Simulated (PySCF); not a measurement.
# RbSi⁺: changing the method

Aim: see what other levels and later steps give for RbSi⁺.

Method: method and basis as typed in the scripts; program: PySCF 2.14.0.

4 further runs of the same task are left out: 2 for a known fault of the program, 2 that didn't finish.

## (1) The starting structure

RbSi⁺: 2 atoms, charge 1, spin multiplicity 1.

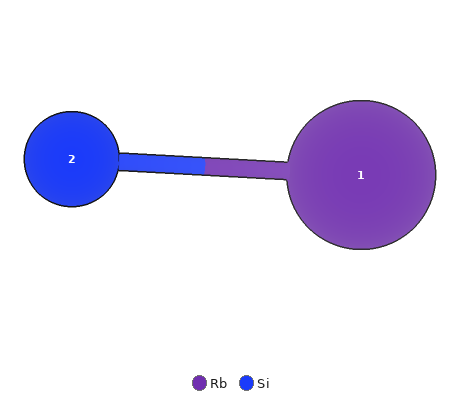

As it starts; rubidium purple, silicon blue; atoms are numbered from 1 in the order of the file.

## (2) Base script

File input.py:

```python
from pyscf import gto, scf, mp

mol = gto.M(
    atom='Rb 0 0 0; Si 0 0 3.111',
    basis='def2-svpd',
    ecp={'Rb': 'def2-svpd'},
    charge=1,
    spin=0,
    symmetry=True,
    verbose=4,
)
mf = scf.RHF(mol)
mf.kernel()
mp.MP2(mf, frozen=5).kernel()
mf.dip_moment()
print('orbital energies (hartree):', mf.mo_energy[..., max(0, mol.nelec[1]-3):mol.nelec[0]+3].round(4))
```

The run is started by

```
> OMP_NUM_THREADS=1 python input.py
```

Log:

```text
PySCF version 2.14.0

[INPUT] verbose = 4
[INPUT] num. atoms = 2
[INPUT] num. electrons = 22
[INPUT] charge = 1
[INPUT] spin (= nelec alpha-beta = 2S) = 0
[INPUT] symmetry True subgroup None
[INPUT] Mole.unit = angstrom
[INPUT] Symbol           X                Y                Z      unit          X                Y                Z       unit  Magmom
[INPUT]  1 Rb     0.000000000000   0.000000000000   0.000000000000 AA    0.000000000000   0.000000000000   0.000000000000 Bohr   0.0
[INPUT]  2 Si     0.000000000000   0.000000000000   3.111000000000 AA    0.000000000000   0.000000000000   5.878937973522 Bohr   0.0

nuclear repulsion = 21.4324424866345
point group symmetry = Coov
symmetry origin: [0.         0.         1.61382611]
symmetry axis x: [1. 0. 0.]
symmetry axis y: [0. 1. 0.]
symmetry axis z: [0. 0. 1.]
num. orbitals of irrep A1 = 21
num. orbitals of irrep E1x = 11
num. orbitals of irrep E1y = 11
num. orbitals of irrep E2x = 4
num. orbitals of irrep E2y = 4
number of shells = 21
number of NR pGTOs = 80
number of NR cGTOs = 51
basis = def2-svpd
ecp = {'Rb': 'def2-svpd'}

******** <class 'pyscf.scf.hf_symm.SymAdaptedRHF'> ********
method = SymAdaptedRHF
initial guess = minao
damping factor = 0
level_shift factor = 0
DIIS = <class 'pyscf.scf.diis.CDIIS'>
diis_start_cycle = 1
diis_space = 8
diis_damp = 0
SCF conv_tol = 1e-09
SCF conv_tol_grad = None
SCF max_cycles = 50
direct_scf = True
direct_scf_tol = 1e-13
Freeze 0 electrons in irreps []
    22 free electrons in irreps A1 E1x E1y E2x E2y
Set gradient conv threshold to 3.16228e-05
Initial guess from minao.
init E= -309.434112598296
HOMO (A1) = -0.179552257620045  LUMO (E1y) = -0.149432220556822  gap/eV = 0.81961
cycle= 1 E= -312.219116184958  delta_E= -2.79  |g|= 0.447  |ddm|= 2.13
HOMO (A1) = -0.462323156687869  LUMO (E1y) = -0.282680289347271  gap/eV = 4.88833
cycle= 2 E= -312.342735983221  delta_E= -0.124  |g|= 0.115  |ddm|= 1.68
HOMO (A1) = -0.405831328423321  LUMO (E1y) = -0.165535624048582  gap/eV = 6.53878
cycle= 3 E= -312.351159317396  delta_E= -0.00842  |g|= 0.0318  |ddm|= 0.477
HOMO (A1) = -0.410190290744076  LUMO (E1y) = -0.15988022919808  gap/eV = 6.81128
cycle= 4 E= -312.352727575201  delta_E= -0.00157  |g|= 0.00933  |ddm|= 0.19
HOMO (A1) = -0.410062154383592  LUMO (E1y) = -0.158516403430992  gap/eV = 6.84491
cycle= 5 E= -312.35291316293  delta_E= -0.000186  |g|= 0.0018  |ddm|= 0.0752
HOMO (A1) = -0.40974332325132  LUMO (E1y) = -0.158385331410408  gap/eV = 6.83980
cycle= 6 E= -312.352920149014  delta_E= -6.99e-06  |g|= 0.000447  |ddm|= 0.0132
HOMO (A1) = -0.409675856074475  LUMO (E1y) = -0.158292106057357  gap/eV = 6.84050
cycle= 7 E= -312.352920535133  delta_E= -3.86e-07  |g|= 9.38e-05  |ddm|= 0.0038
HOMO (A1) = -0.409696362123221  LUMO (E1y) = -0.15831848286703  gap/eV = 6.84034
cycle= 8 E= -312.352920548812  delta_E= -1.37e-08  |g|= 1.36e-05  |ddm|= 0.000962
HOMO (A1) = -0.40969724542256  LUMO (E1y) = -0.158320185353194  gap/eV = 6.84032
cycle= 9 E= -312.352920549037  delta_E= -2.26e-10  |g|= 1.63e-06  |ddm|= 0.000149
HOMO (A1) = -0.409697121472963  LUMO (E1y) = -0.158319938415692  gap/eV = 6.84032
Extra cycle  E= -312.35292054904  delta_E= -2.9e-12  |g|= 5.42e-07  |ddm|= 8.88e-06
converged SCF energy = -312.35292054904

******** <class 'pyscf.mp.mp2.RMP2'> ********
nocc = 6, nmo = 46
frozen orbitals 5
E(RMP2) = -312.461306220855  E_corr = -0.10838567181434
E(SCS-RMP2) = -312.465637270803  E_corr = -0.112716721762282
E_corr(same-spin) = -0.020014712786453
E_corr(oppo-spin) = -0.0883709590278871

WARN: System has nonzero charge 1; the dipole moment is origin-dependent.
Location of origin: [0. 0. 0.]

Dipole moment(X, Y, Z, Debye):  0.00000,  0.00000,  1.90001
orbital energies (hartree): [-0.971  -0.7081 -0.4097 -0.1583 -0.1583 -0.1154]
```

Run time: 0.99 s. Hardware: 1 thread of Arm Neoverse V1, shared host; peak memory 0.12 GiB.

In short: E(SCF) = -312.352921 Eh, 9 cycles, E(MP2) − E(SCF) = -0.10839 Eh.

The bond length is a typed value, not an optimised one. The dipole of an ion depends on the origin.

## (3) Lc_wpbe (RKS)

Variant 1 changes functional: none (Hartree–Fock) → lc_wpbe; SCF type: RHF → RKS; step after the SCF: mp2 → analyze.

Changes to input.py since step 2:

```diff
@@ -1,2 +1,2 @@
-from pyscf import gto, scf, mp
+from pyscf import gto, dft
 
@@ -11,5 +11,5 @@
 )
-mf = scf.RHF(mol)
+mf = dft.RKS(mol, xc='lc_wpbe')
 mf.kernel()
-mp.MP2(mf, frozen=5).kernel()
+mf.mulliken_pop()
 mf.dip_moment()
```

The run is started by

```
> OMP_NUM_THREADS=1 python input.py
```

Log:

```text
[... 30 set-up lines left out, the same as in an earlier log ...]
******** <class 'pyscf.dft.rks_symm.SymAdaptedRKS'> ********
method = SymAdaptedRKS
[... 12 set-up lines left out, the same as in an earlier log ...]
XC library pyscf.dft.libxc version 7.0.0
    S. Lehtola, C. Steigemann, M. J.T. Oliveira, and M. A.L. Marques.,  SoftwareX 7, 1–5 (2018)
XC functionals = lc_wpbe
    O. A. Vydrov and G. E. Scuseria.,  J. Chem. Phys. 125, 234109 (2006)
radial grids:
    Treutler-Ahlrichs [JCP 102, 346 (1995); DOI:10.1063/1.469408] (M4) radial grids
[... 1 set-up line left out, the same as in an earlier log ...]
becke partition: Becke, JCP 88, 2547 (1988); DOI:10.1063/1.454033
pruning grids: <function nwchem_prune>
grids dens level: 3
symmetrized grids: True
atomic radii adjust function: <function treutler_atomic_radii_adjust>
small_rho_cutoff = 0
[... 4 set-up lines left out, the same as in an earlier log ...]
tot grids = 41096
init E= -310.239205110853
HOMO (A1) = -0.218165655999499  LUMO (E1y) = -0.188885715172704  gap/eV = 0.79675
cycle= 1 E= -312.994693995129  delta_E= -2.76  |g|= 0.362  |ddm|= 2.07
HOMO (A1) = -0.477684315672128  LUMO (E1y) = -0.289451044529068  gap/eV = 5.12209
cycle= 2 E= -313.079208657274  delta_E= -0.0845  |g|= 0.102  |ddm|= 1.37
HOMO (A1) = -0.427540885876269  LUMO (E1y) = -0.204396389026872  gap/eV = 6.07207
cycle= 3 E= -313.084880251277  delta_E= -0.00567  |g|= 0.0253  |ddm|= 0.401
HOMO (A1) = -0.426010677862582  LUMO (E1y) = -0.19557542199132  gap/eV = 6.27046
cycle= 4 E= -313.085943166765  delta_E= -0.00106  |g|= 0.00741  |ddm|= 0.157
HOMO (A1) = -0.426249657396877  LUMO (E1y) = -0.195464158433271  gap/eV = 6.27999
cycle= 5 E= -313.086069832884  delta_E= -0.000127  |g|= 0.00154  |ddm|= 0.0619
HOMO (A1) = -0.425801653243596  LUMO (E1y) = -0.195236522516265  gap/eV = 6.27400
cycle= 6 E= -313.086075140841  delta_E= -5.31e-06  |g|= 0.000268  |ddm|= 0.014
HOMO (A1) = -0.425801738559066  LUMO (E1y) = -0.195191266328842  gap/eV = 6.27523
cycle= 7 E= -313.086075263299  delta_E= -1.22e-07  |g|= 5.43e-05  |ddm|= 0.00253
HOMO (A1) = -0.425822633030403  LUMO (E1y) = -0.195217523870162  gap/eV = 6.27508
cycle= 8 E= -313.086075267542  delta_E= -4.24e-09  |g|= 9.54e-06  |ddm|= 0.000525
HOMO (A1) = -0.425822249424332  LUMO (E1y) = -0.195216760937025  gap/eV = 6.27509
cycle= 9 E= -313.086075267648  delta_E= -1.06e-10  |g|= 1.38e-06  |ddm|= 7.16e-05
HOMO (A1) = -0.425822210949729  LUMO (E1y) = -0.195216632817381  gap/eV = 6.27510
Extra cycle  E= -313.08607526765  delta_E= -2.5e-12  |g|= 4.62e-07  |ddm|= 5.52e-06
converged SCF energy = -313.08607526765
 ** Mulliken pop  **
pop of  0 Rb 4s           0.55363
pop of  0 Rb 5s           0.71671
pop of  0 Rb 6s           0.72290
pop of  0 Rb 7s           0.07107
pop of  0 Rb 8s          -0.00168
pop of  0 Rb 4px          1.72946
pop of  0 Rb 4py          1.72946
pop of  0 Rb 4pz          1.74609
pop of  0 Rb 5px          0.26854
pop of  0 Rb 5py          0.26854
pop of  0 Rb 5pz          0.24368
pop of  0 Rb 6px          0.00045
pop of  0 Rb 6py          0.00045
pop of  0 Rb 6pz          0.00145
pop of  0 Rb 7px         -0.00001
pop of  0 Rb 7py         -0.00001
pop of  0 Rb 7pz          0.00121
pop of  0 Rb 4dxy         0.00000
pop of  0 Rb 4dyz         0.00002
pop of  0 Rb 4dz^2        0.03039
pop of  0 Rb 4dxz         0.00002
pop of  0 Rb 4dx2-y2      0.00000
pop of  0 Rb 5dxy         0.00000
pop of  0 Rb 5dyz         0.00008
pop of  0 Rb 5dz^2       -0.00010
pop of  0 Rb 5dxz         0.00008
pop of  0 Rb 5dx2-y2      0.00000
pop of  1 Si 1s           1.99948
pop of  1 Si 2s           1.98505
pop of  1 Si 3s           1.45953
pop of  1 Si 4s           0.53270
pop of  1 Si 5s           0.01317
pop of  1 Si 2px          1.96624
pop of  1 Si 2py          1.96624
pop of  1 Si 2pz          1.98147
pop of  1 Si 3px          0.03601
pop of  1 Si 3py          0.03601
pop of  1 Si 3pz          0.73475
pop of  1 Si 4px         -0.00189
pop of  1 Si 4py         -0.00189
pop of  1 Si 4pz          1.20134
pop of  1 Si 3dxy         0.00000
pop of  1 Si 3dyz         0.00008
pop of  1 Si 3dz^2        0.00421
pop of  1 Si 3dxz         0.00008
pop of  1 Si 3dx2-y2      0.00000
pop of  1 Si 4dxy         0.00000
pop of  1 Si 4dyz         0.00103
pop of  1 Si 4dz^2        0.00293
pop of  1 Si 4dxz         0.00103
pop of  1 Si 4dx2-y2      0.00000
 ** Mulliken atomic charges  **
charge of    0Rb =      0.91759
charge of    1Si =      0.08241

WARN: System has nonzero charge 1; the dipole moment is origin-dependent.
Location of origin: [0. 0. 0.]

Dipole moment(X, Y, Z, Debye):  0.00000,  0.00000,  2.06415
orbital energies (hartree): [-0.9301 -0.7107 -0.4258 -0.1952 -0.1952 -0.1205]
```

Run time: 2.4 s. Hardware: 1 thread of Arm Neoverse V1, shared host; peak memory 0.19 GiB.

Result: E(SCF) = -313.086075 Eh, 9 cycles.

## (4) Stability test

Variant 2 changes step after the SCF: mp2 → stability; point-group symmetry: on → off.

Changes to input.py since step 2:

```diff
@@ -1,2 +1,2 @@
-from pyscf import gto, scf, mp
+from pyscf import gto, scf
 
@@ -8,3 +8,2 @@
     spin=0,
-    symmetry=True,
     verbose=4,
@@ -13,3 +12,3 @@
 mf.kernel()
-mp.MP2(mf, frozen=5).kernel()
+mf.stability(internal=True, external=True)
 mf.dip_moment()
```

The run is started by

```
> OMP_NUM_THREADS=1 python input.py
```

Log:

```text
[... 7 set-up lines left out, the same as in an earlier log ...]
[INPUT] symmetry False subgroup None
[... 12 set-up lines left out, the same as in an earlier log ...]
******** <class 'pyscf.scf.hf.RHF'> ********
method = RHF
[... 14 set-up lines left out, the same as in an earlier log ...]
init E= -309.434112598296
  HOMO = -0.179552257620042  LUMO = -0.149432220556823  gap/eV = 0.81961
cycle= 1 E= -312.219116184958  delta_E= -2.79  |g|= 0.447  |ddm|= 2.13
  HOMO = -0.462323156687866  LUMO = -0.282680289347279  gap/eV = 4.88833
cycle= 2 E= -312.342735983221  delta_E= -0.124  |g|= 0.115  |ddm|= 1.68
  HOMO = -0.405831328423314  LUMO = -0.16553562404858  gap/eV = 6.53878
cycle= 3 E= -312.351159317397  delta_E= -0.00842  |g|= 0.0318  |ddm|= 0.477
  HOMO = -0.410190290744065  LUMO = -0.159880229198084  gap/eV = 6.81128
cycle= 4 E= -312.352727575201  delta_E= -0.00157  |g|= 0.00933  |ddm|= 0.19
  HOMO = -0.410062154383592  LUMO = -0.158516403430989  gap/eV = 6.84491
cycle= 5 E= -312.35291316293  delta_E= -0.000186  |g|= 0.0018  |ddm|= 0.0752
  HOMO = -0.409743323251313  LUMO = -0.158385331410408  gap/eV = 6.83980
cycle= 6 E= -312.352920149014  delta_E= -6.99e-06  |g|= 0.000447  |ddm|= 0.0132
  HOMO = -0.409675856074468  LUMO = -0.158292106057353  gap/eV = 6.84050
cycle= 7 E= -312.352920535133  delta_E= -3.86e-07  |g|= 9.38e-05  |ddm|= 0.0038
  HOMO = -0.409696362123228  LUMO = -0.158318482867038  gap/eV = 6.84034
cycle= 8 E= -312.352920548812  delta_E= -1.37e-08  |g|= 1.36e-05  |ddm|= 0.000962
  HOMO = -0.409697245422556  LUMO = -0.158320185353194  gap/eV = 6.84032
cycle= 9 E= -312.352920549038  delta_E= -2.26e-10  |g|= 1.63e-06  |ddm|= 0.000149
  HOMO = -0.409697121472963  LUMO = -0.158319938415689  gap/eV = 6.84032
Extra cycle  E= -312.35292054904  delta_E= -2.84e-12  |g|= 5.42e-07  |ddm|= 8.88e-06
converged SCF energy = -312.35292054904
rhf_internal: lowest eigs of H = [0.03002489 0.03002723 0.66144153]
<class 'pyscf.scf.hf.RHF'> wavefunction is stable in the internal stability analysis
rhf_real2complex: lowest eigs of H = [-0.03100559 -0.03100553  0.15362387]
<class 'pyscf.scf.hf.RHF'> wavefunction has an real -> complex instability
rhf_external: lowest eigs of H = [-0.09257136 -0.09256611  0.07139495]
<class 'pyscf.scf.hf.RHF'> wavefunction has an RHF/RKS -> UHF/UKS instability

WARN: System has nonzero charge 1; the dipole moment is origin-dependent.
Location of origin: [0. 0. 0.]

Dipole moment(X, Y, Z, Debye):  0.00000, -0.00000,  1.90001
orbital energies (hartree): [-0.971  -0.7081 -0.4097 -0.1583 -0.1583 -0.1154]
```

It took 1.3 s on 1 thread of Arm Neoverse V1, shared host.

Outcome: E(SCF) = -312.352921 Eh (no change), 9 cycles, internal stable; real -> complex unstable; RHF/RKS -> UHF/UKS unstable.

## (5) Tpssh (RKS)

Variant 3 changes functional: none (Hartree–Fock) → tpssh; SCF type: RHF → RKS; step after the SCF: mp2 → analyze.

Changes to input.py since step 2:

```diff
@@ -1,2 +1,2 @@
-from pyscf import gto, scf, mp
+from pyscf import gto, dft
 
@@ -11,5 +11,5 @@
 )
-mf = scf.RHF(mol)
+mf = dft.RKS(mol, xc='tpssh')
 mf.kernel()
-mp.MP2(mf, frozen=5).kernel()
+mf.mulliken_pop()
 mf.dip_moment()
```

The run is started by

```
> OMP_NUM_THREADS=1 python input.py
```

Log:

```text
[... 46 set-up lines left out, the same as in an earlier log ...]
XC functionals = tpssh
    V. N. Staroverov, G. E. Scuseria, J. Tao, and J. P. Perdew.,  J. Chem. Phys. 119, 12129 (2003)
[... 14 set-up lines left out, the same as in an earlier log ...]
init E= -310.537060575447
HOMO (A1) = -0.237946156286188  LUMO (E1y) = -0.22054070080459  gap/eV = 0.47363
cycle= 1 E= -313.134212388535  delta_E= -2.6  |g|= 0.301  |ddm|= 2.13
HOMO (A1) = -0.358539485408112  LUMO (E1y) = -0.342415326107442  gap/eV = 0.43876
cycle= 2 E= -313.166889196149  delta_E= -0.0327  |g|= 0.163  |ddm|= 1.42
HOMO (A1) = -0.320852747317929  LUMO (E1y) = -0.300810251893398  gap/eV = 0.54538
cycle= 3 E= -313.178731534744  delta_E= -0.0118  |g|= 0.00629  |ddm|= 0.524
HOMO (A1) = -0.319604710042515  LUMO (E1y) = -0.298398908187906  gap/eV = 0.57704
cycle= 4 E= -313.178745061704  delta_E= -1.35e-05  |g|= 0.0018  |ddm|= 0.02
HOMO (A1) = -0.320183609697349  LUMO (E1y) = -0.298981452997744  gap/eV = 0.57694
cycle= 5 E= -313.178746610464  delta_E= -1.55e-06  |g|= 0.00049  |ddm|= 0.00565
HOMO (A1) = -0.320106486018609  LUMO (E1y) = -0.298902713407902  gap/eV = 0.57698
cycle= 6 E= -313.178746711873  delta_E= -1.01e-07  |g|= 1.79e-05  |ddm|= 0.00103
HOMO (A1) = -0.320106199904757  LUMO (E1y) = -0.298901845426691  gap/eV = 0.57700
cycle= 7 E= -313.178746712066  delta_E= -1.93e-10  |g|= 4.59e-06  |ddm|= 0.000101
HOMO (A1) = -0.320103308114092  LUMO (E1y) = -0.298899305920833  gap/eV = 0.57699
Extra cycle  E= -313.178746712077  delta_E= -1.05e-11  |g|= 2.18e-06  |ddm|= 3.19e-05
converged SCF energy = -313.178746712077
 ** Mulliken pop  **
pop of  0 Rb 4s           0.56013
pop of  0 Rb 5s           0.74635
pop of  0 Rb 6s           0.69447
pop of  0 Rb 7s           0.10073
pop of  0 Rb 8s          -0.00267
pop of  0 Rb 4px          1.72300
pop of  0 Rb 4py          1.72300
pop of  0 Rb 4pz          1.73801
pop of  0 Rb 5px          0.27481
pop of  0 Rb 5py          0.27481
pop of  0 Rb 5pz          0.24637
pop of  0 Rb 6px          0.00041
pop of  0 Rb 6py          0.00041
pop of  0 Rb 6pz          0.00279
pop of  0 Rb 7px         -0.00001
pop of  0 Rb 7py         -0.00001
pop of  0 Rb 7pz          0.00154
pop of  0 Rb 4dxy         0.00000
pop of  0 Rb 4dyz         0.00001
pop of  0 Rb 4dz^2        0.03181
pop of  0 Rb 4dxz         0.00001
pop of  0 Rb 4dx2-y2      0.00000
pop of  0 Rb 5dxy         0.00000
pop of  0 Rb 5dyz         0.00008
pop of  0 Rb 5dz^2        0.00001
pop of  0 Rb 5dxz         0.00008
pop of  0 Rb 5dx2-y2      0.00000
pop of  1 Si 1s           1.99952
pop of  1 Si 2s           1.98786
pop of  1 Si 3s           1.44989
pop of  1 Si 4s           0.57743
pop of  1 Si 5s          -0.02446
pop of  1 Si 2px          1.96819
pop of  1 Si 2py          1.96819
pop of  1 Si 2pz          1.98222
pop of  1 Si 3px          0.03396
pop of  1 Si 3py          0.03396
pop of  1 Si 3pz          0.71547
pop of  1 Si 4px         -0.00162
pop of  1 Si 4py         -0.00162
pop of  1 Si 4pz          1.18532
pop of  1 Si 3dxy         0.00000
pop of  1 Si 3dyz         0.00010
pop of  1 Si 3dz^2        0.00440
pop of  1 Si 3dxz         0.00010
pop of  1 Si 3dx2-y2      0.00000
pop of  1 Si 4dxy         0.00000
pop of  1 Si 4dyz         0.00107
pop of  1 Si 4dz^2        0.00283
pop of  1 Si 4dxz         0.00107
pop of  1 Si 4dx2-y2      0.00000
 ** Mulliken atomic charges  **
charge of    0Rb =      0.88387
charge of    1Si =      0.11613

WARN: System has nonzero charge 1; the dipole moment is origin-dependent.
Location of origin: [0. 0. 0.]

Dipole moment(X, Y, Z, Debye):  0.00000,  0.00000,  2.40114
orbital energies (hartree): [-0.7856 -0.5801 -0.3201 -0.2989 -0.2989 -0.1781]
```

Run time: 2.5 s. Hardware: 1 thread of Arm Neoverse V1, shared host; peak memory 0.21 GiB.

Result: E(SCF) = -313.178747 Eh, 7 cycles.

(Continued in part 2 of 3.)
